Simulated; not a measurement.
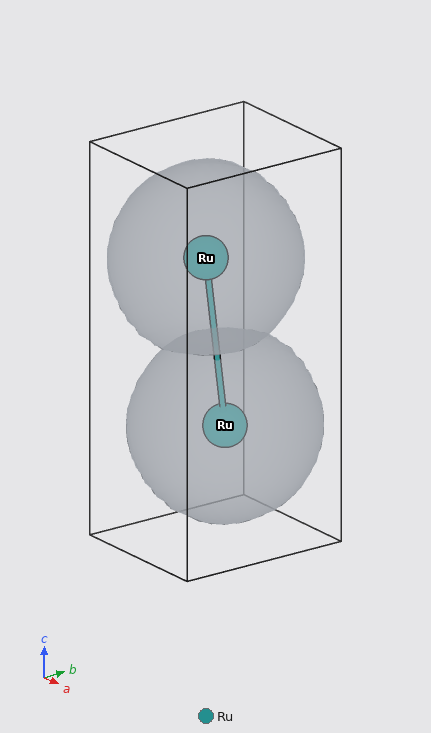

The picture shows: Ru. Isosurface of the valence charge density (pseudo) at 0.6 e/Å³ (grey), seen slightly off an axis. Sticks mark near contacts.

Space group P6₃/mmc; computed without spin polarisation.

Level of theory: DFT PBE, scalar-relativistic, plane waves, PAW.

In a PAW calculation such maps are meaningful between the atoms, not at the nuclei.

> Which contacts does the surface bridge?

At this value the density breaks into separate islands; it holds about 80 % of the electrons treated as valence (semicore included). It bridges none of the near contacts. It is pinched off along the shortest Ru–Ru (2.65 Å) and Ru–Ru (2.71 Å) contacts. On the grid the lowest density along these lines, outside the cores, is 0.43 e/Å³ (Ru–Ru, 2.65 Å) and 0.39 e/Å³ (Ru–Ru, 2.71 Å).

The PBE single point behind this (2 atoms in its input) needed 44 s of wall time on 4 threads of Intel Xeon 6975P-C (Granite Rapids), with a peak memory of 2.5 GiB. The host was shared with other jobs. The program was a development build.
